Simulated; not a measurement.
GaAs: geometry relaxation

System: GaAs (F-43m, 2 atoms in the cell).
Method: DFT LDA, scalar-relativistic, plane waves, PAW, no spin polarisation.

The structure derives from a Materials Project entry. Figures and captions count atoms from 1; the log counts them from 0 in places.

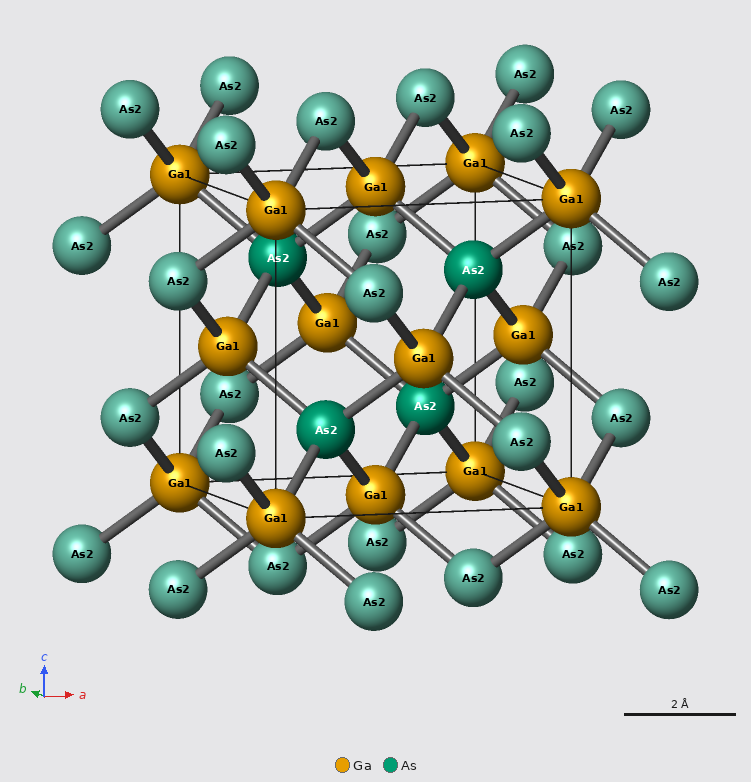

The starting structure (ball-and-stick view of the cell 4 times as large as that of the calculation, set on its symmetry axes, seen slightly off an axis; neighbours outside the cell are drawn fainter; atoms are numbered from 1 in the order of the input).

### Input file
```yaml
crystal:
  lattice:
    - [0.0, 2.8016907859, 2.8016907859]
    - [2.8016907859, 0.0, 2.8016907859]
    - [2.8016907859, 2.8016907859, 0.0]
  atoms:
    - { symbol: Ga, position: [0.0, 0.0, 0.0] }
    - { symbol: As, position: [0.75, 0.75, 0.75] }
basis:
  ecutwfc: 420
kpoints:
  mp_grid: { grid: [12, 12, 12] }
hamiltonian:
  xc: lda
scf:
  occupations: { method: gaussian, width: 0.02 }
output:
  forces: true
  stress: true
  eigenvalues: true
relax:
  adjacent_minimum: "off"
  f_tol: 0.005
  max_steps: 80
  cell: { stress_tol: 0.05 }
```

Launch command:
```bash
dft run input.yaml --threads 4 --pin off --max-ram 8192MiB --backend cpu --events-out ev --progress --plain --runs-dir out
```

### Output
```
Engine: dft, x86_64-unknown-linux-gnu
Pseudopotentials: kind: paw
Pseudopotential: Ga, paw, valence charge 13, recommended cutoff 420 eV (normal), Ga.paw
Pseudopotential: As, paw, valence charge 15, recommended cutoff 420 eV (normal), As.paw
Functional definition: SPW92
  exchange = slater_x
  correlation = pw_c
Crystal: 2 atoms, lattice volume = 43.984 Å³
Basis set: ecut = 420 eV, 869 PW (Γ)
Bands: 18, of which v1, the nominal top of the filled ones, is band 14 counted from 1 (13 counted from 0)
Symmetry: 24 space group operations
Space group: F-43m (ITA 216), of the structure as read, at distance tolerance 3.5e-5 Å
k-points: 72 of 1728 (time reversal used)
Non-local potential: Ga, projectors of the file, l = 0: 2, l = 1: 2, l = 2: 3, l = 3: 1
Non-local potential: As, projectors of the file, l = 0: 2, l = 1: 2, l = 2: 3, l = 3: 1
PAW form: soft (Blöchl's): semilocal exchange-correlation on the pseudo side does not see the compensation charge
PAW frozen core: Ga, regenerated for the run's functional, and the local potential with it (the file was generated under x = pbe(κ = 0.804, μ = 0.2195149727645171), c = pbe(β = 0.06672455060314922))
PAW frozen core: As, regenerated for the run's functional, and the local potential with it (the file was generated under x = pbe(κ = 0.804, μ = 0.2195149727645171), c = pbe(β = 0.06672455060314922))
PAW one-centre angular grid: Ga, 590 points (default); XC on 64 Gauss nodes
PAW one-centre angular grid: As, 590 points (default); XC on 64 Gauss nodes
Initial density: superposition of atomic densities (neutral atoms: chi_scale 0, normalization atom), corrected by the library's trained network
Initial wavefunctions: pseudopotential atomic-orbital guess
Functional: x = slater, c = lda
SCF iter   1: F=—  HF=-8481.300562 eV  |F-HF|=—  |Δ(HF+E_count)|=         —  Δρ=5.23e-3  dr2=7.73e-3  ethr=1.77e-3  ⟨swp⟩=6.0  Hψ=6131  notcnv=0
preconditioner: auto → none  [insulator: Δε(μ)=0.459 eV  Ē_g=15.596 eV  σ=0.020 eV  W_gap=1.00  n_scr=14 (ndim 8)  ℏωp=23.8 eV  f_vac=0.078  D(μ)=0.00/eV (n_scr^D=0)  ε∞_Penn≈3.3]
SCF iter   2: F=—  HF=-8481.297704 eV  |F-HF|=—  |Δ(HF+E_count)|=   2.86e-3  Δρ=2.55e-3  dr2=1.06e-3  ethr=2.76e-5  ⟨swp⟩=2.5  Hψ=2751  notcnv=0
SCF iter   3: F=—  HF=-8481.297638 eV  |F-HF|=—  |Δ(HF+E_count)|=   6.56e-5  Δρ=6.99e-4  dr2=1.81e-4  ethr=3.78e-6  ⟨swp⟩=2.0  Hψ=2222  notcnv=0
SCF iter   4: F=—  HF=-8481.297565 eV  |F-HF|=—  |Δ(HF+E_count)|=   7.28e-5  Δρ=2.64e-4  dr2=1.35e-5  ethr=6.47e-7  ⟨swp⟩=2.0  Hψ=1956  notcnv=0
SCF iter   5: F=—  HF=-8481.297563 eV  |F-HF|=—  |Δ(HF+E_count)|=   1.87e-6  Δρ=1.51e-5  dr2=1.00e-7  ethr=4.84e-8  ⟨swp⟩=2.1  Hψ=1742  notcnv=0
SCF iter   6: F=-8481.297563 eV  HF=-8481.297563 eV  |F-HF|=4.31e-9  |Δ(HF+E_count)|=  2.58e-10  Δρ=4.54e-6  dr2=4.65e-9  ethr=3.57e-10  ⟨swp⟩=4.9  Hψ=5558  notcnv=0
SCF 1 converged in 6 iterations: F = -8481.297563 eV  dr2 = 4.65e-9
  greatest PAW one-centre occupation: 0.999 electrons in one spin orbital (limit 2), on the As atom at site 1 (counted from 0), in its partial waves of l = 2
relax step   1: F+E_penalty+E_count = -8481.29756326 eV  Δ(F+E_penalty+E_count) = +0.000e0 eV  max|allowed force component| = 1.388e-16 eV/Å  Δτ_max = 0.0000 Å  P = -0.006 GPa  Ω = 43.984 Å³  (6 SCF iters, dr2 threshold 1.00e-7 eV, accepted)
Initial density: handed on by an earlier stage of this run
Initial wavefunctions: pseudopotential atomic-orbital guess (no wavefunctions were taken with the density)
iter 1 solved again at ethr=3.11e-7 eV; its pass at ethr=3.10e-3 eV (dr2=8.70e-5 eV) is discarded
SCF iter   1: F=—  HF=-8481.297565 eV  |F-HF|=—  |Δ(HF+E_count)|=         —  Δρ=4.82e-6  dr2=5.20e-9  ethr=3.11e-7  ⟨swp⟩=2.9  Hψ=9139  notcnv=0
eigensolver tolerance schedule: the retry pair's looser diagonalisation over-reported the residual by 16706.26 of it (diagonalisation noise at an unbounded share of the residual, at the tolerance the schedule requests for it); recorded, not acted on — ethr = c·dr2/N_el stays at c = 1.0e-1
preconditioner: auto → none  [insulator: Δε(μ)=0.486 eV  Ē_g=15.593 eV  σ=0.020 eV  W_gap=1.00  n_scr=14 (ndim 8)  ℏωp=23.8 eV  f_vac=0.068  D(μ)=0.00/eV (n_scr^D=0)  ε∞_Penn≈3.3]
SCF iter   2: F=—  HF=-8481.297563 eV  |F-HF|=—  |Δ(HF+E_count)|=   2.08e-6  Δρ=2.02e-6  dr2=1.12e-9  ethr=1.86e-11  ⟨swp⟩=3.1  Hψ=2716  notcnv=0
SCF iter   3: F=—  HF=-8481.297563 eV  |F-HF|=—  |Δ(HF+E_count)|=  3.62e-10  Δρ=1.00e-6  dr2=2.42e-10  ethr=4.01e-12  ⟨swp⟩=3.0  Hψ=2296  notcnv=0
SCF iter   4: F=—  HF=-8481.297563 eV  |F-HF|=—  |Δ(HF+E_count)|=  1.46e-11  Δρ=3.49e-7  dr2=3.49e-11  ethr=1.00e-12  ⟨swp⟩=1.8  Hψ=1396  notcnv=0
SCF iter   5: F=-8481.297563 eV  HF=-8481.297563 eV  |F-HF|=3.64e-12  |Δ(HF+E_count)|=  5.46e-12  Δρ=8.82e-8  dr2=2.26e-12  ethr=1.00e-12  ⟨swp⟩=5.0  Hψ=5547  notcnv=0
SCF 2 converged in 5 iterations: F = -8481.297563 eV  dr2 = 2.26e-12
relax step   2: F+E_penalty+E_count = -8481.29756326 eV  Δ(F+E_penalty+E_count) = -2.430e-9 eV  max|allowed force component| = 1.203e-16 eV/Å  Δτ_max = 0.0000 Å  P = -0.006 GPa  Ω = 43.984 Å³  stress off target by 5.67e-3 GPa  SCF on the basis re-selected at this cell (its energy is not comparable with the rows above)  (5 SCF iters)
```

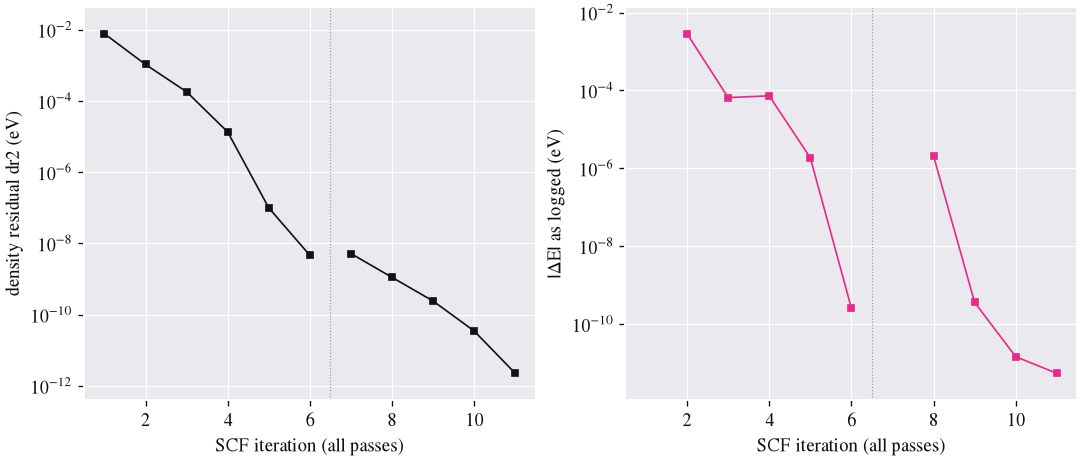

Convergence of the self-consistent field: density residual dr2 and size of the energy change against the SCF iteration. The dotted lines part the SCF passes of the relaxation: geometry steps, rejected trials and re-solves on a re-selected basis. The passes take 6 and 5 iterations.

```
basis re-selected at this cell: Δ(F+E_penalty+E_count) = -2.430e-9 eV, ΔP = +0.000 GPa vs the last step (what re-selecting the basis moved, of the pressure what is left beyond the Pulay correction that the steps carried, after the strain that the cell walked since its last selection, with what the two solves' SCF thresholds leave and, on support functions, any second-order correction that the steps lacked; it is no measure of the basis error at this ecutwfc). This SCF's stress stands 5.67e-3 GPa from its target on what of the cell is left free (relax.cell.stress_tol is 5.00e-2 GPa) and its largest allowed force component is 1.20e-16 eV/Å (relax.f_tol is 5.00e-3 eV/Å): within both
SCF converged after 5 iterations
Free energy (F): -8481.297563 eV
Harris-Foulkes:  -8481.297563 eV  (|F-HF|=3.64e-12)
Internal energy: -8481.297563 eV  (E = F + TS)
E sigma→0 (E₀):  -8481.297563 eV
Fermi energy:    8.481511 eV
--- Per-component energies (eV) ---
  E_band       = -315.035856
  E_kinetic    = 220.937655
  E_local      = -3887.743031  (includes V_loc(G=0)·N_el)
  E_nonlocal   = -238.592256
  E_hartree    = 1958.217676
  E_xc         = -148.328579
  E_vxc        = -138.914590  (∫ρ·V_xc dr)
  E_paw        = -3666.630239  (= ΣΔE_a)
  E_vpaw       = -187.158984  (= ΣTr[D̂ρ^β])
  E_aug_tail   = -0.000107  (compensation charges beyond the density's cutoff)
  E_ewald      = -2722.962392
  E_core_change = 3.803710  (= ΣΔE_core)
  E_smearing   = -0.000000  (= −TS)
  E_closure    = 0.000000  (closes the sum)
  Σ components = -8481.297563   (vs F -8481.297563, Δ=0.00e0)
--- Forces (eV/Å), atoms counted from 1 ---
  atom   1  Ga    -0.00000000    -0.00000000     0.00000000
  atom   2  As     0.00000000     0.00000000     0.00000000
  max |Σ_I F_I| component: 2.04e-16 eV/Å
--- Stress (GPa, compression-positive) ---
       -0.005674       0.000000      -0.000000
       -0.000000      -0.005674       0.000000
       -0.000000       0.000000      -0.005674
  P = ⅓ Tr σ = -0.0057 GPa (-0.057 kbar)
--- Band table (eV; the first three rows and the last of 72) ---
  k-point 0: bands = ["-27.0886", "-27.0886", "-27.0886", "-27.0775", "-27.0775", "-6.7099", "-6.7099", "-6.7099", "-6.6250", "-6.6250", "-4.7399", "8.2379", "8.2379", "8.2379", "8.7242", "11.9334", "11.9334", "11.9334"]
  k-point 1: bands = ["-27.0886", "-27.0885", "-27.0885", "-27.0775", "-27.0775", "-6.7170", "-6.7081", "-6.7081", "-6.6252", "-6.6252", "-4.6549", "6.9846", "8.1187", "8.1187", "9.5834", "12.0872", "12.1085", "12.1085"]
  k-point 2: bands = ["-27.0885", "-27.0883", "-27.0883", "-27.0775", "-27.0775", "-6.7353", "-6.7034", "-6.7034", "-6.6253", "-6.6253", "-4.4074", "5.4494", "7.8399", "7.8399", "9.8334", "12.4977", "12.4977", "12.8979"]
  k-point 71: bands = ["-27.0883", "-27.0879", "-27.0866", "-27.0777", "-27.0768", "-6.8182", "-6.6758", "-6.6621", "-6.6368", "-6.6214", "-2.0660", "1.4370", "4.5555", "4.7462", "12.8914", "12.8993", "13.6262", "14.2068"]
--- Relaxed structure (1 steps of the walk, 1 accepted, 1 SCFs on fresh bases) ---
  F+E_penalty+E_count = -8481.29756326 eV   max|allowed force component| = 1.203e-16 eV/Å   (the final SCF, on the basis selected at the relaxed cell)
  cell:  # Å, volume = 43.9836 Å³
    - [0.0, 2.8016907859, 2.8016907859]
    - [2.8016907859, 0.0, 2.8016907859]
    - [2.8016907859, 2.8016907859, 0.0]
  atoms:
    - { symbol: Ga, position: [0.0, 0.0, 0.0] }
    - { symbol: As, position: [0.75, 0.75, 0.75] }
```

### Trajectory as extended XYZ (Å, eV, eV/Å), 2 frames, from step=1 to step=2
```
2
Lattice="0.0000 2.8017 2.8017 2.8017 0.0000 2.8017 2.8017 2.8017 0.0000" Properties=species:S:1:pos:R:3:forces:R:3 step=1 energy=-8481.29756 pressure_GPa=-0.01
Ga    0.0000    0.0000    0.0000    0.0000   0.0000   0.0000
As    4.2025    4.2025    4.2025    0.0000   0.0000   0.0000
2
Lattice="0.0000 2.8017 2.8017 2.8017 0.0000 2.8017 2.8017 2.8017 0.0000" Properties=species:S:1:pos:R:3:forces:R:3 step=2 energy=-8481.29756 pressure_GPa=-0.01
Ga    0.0000    0.0000    0.0000    0.0000   0.0000   0.0000
As    4.2025    4.2025    4.2025    0.0000   0.0000   0.0000
```

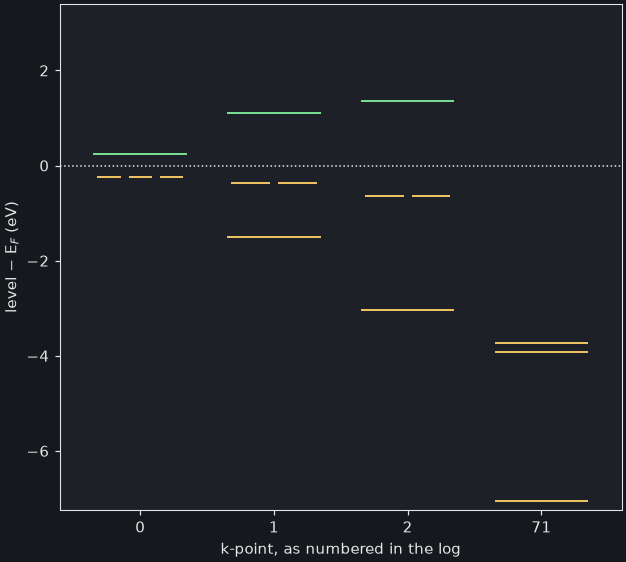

Kohn–Sham levels near the Fermi level (dotted) at the few k-points that the log prints; levels within 0.02 eV of each other stand side by side. Among these points the highest filled and lowest empty levels are 0.49 eV apart, which is the gap on the mesh.

### Summary

```tsv
quantity	value
outcome	converged
space group (tolerance 0.01 Å)	F-43m (216)
electrons treated	28
free energy	−8481.2976 eV
Fermi energy	8.482 eV
gap on the k-point mesh	0.49 eV
pressure	−0.01 GPa
final volume	43.98 Å³
largest force (length of the vector) at the end	under 0.001 eV/Å
final cell	a = 3.962 Å, b = 3.962 Å, c = 3.962 Å, α = 60.00°, β = 60.00°, γ = 60.00°
hardware	4 threads of Intel Xeon @ 2.70GHz, 189 GiB of memory available, shared host
wall time	5.7 s (CPU time 15 s)
peak memory	0.43 GiB
```
